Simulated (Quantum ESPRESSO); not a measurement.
# Structure of YOs₂

YOs₂, hexagonal, space group P6₃/mmc (No. 194), a = 5.205 Å and c = 8.794 Å. The picture shows the structure after relaxing cell and atoms with LDA in Quantum ESPRESSO.

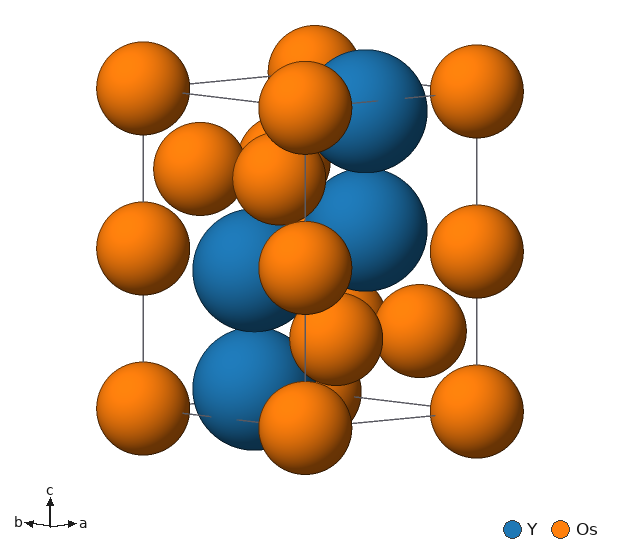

Balls are drawn so that nearest neighbours touch.

Around each Y lie twelve Os and four Y, 3.06–3.25 Å away. Each Os has six Os and six Y neighbours, 2.54–3.13 Å away, at the corners of a distorted icosahedron.

The conventional cell holds 4 formula units in 206.3 Å³, which makes a density of 15.11 g/cm³.

Cost of the run (Quantum ESPRESSO's pw.x, cell relaxation, LDA, YOs2, 12 atoms, k-mesh 6×6×4, cutoff 612.3 eV): 22 min of wall time on 4 MPI ranks of Arm Neoverse V2, shared host.

[This study's Quantum ESPRESSO runs used version 7.5.]
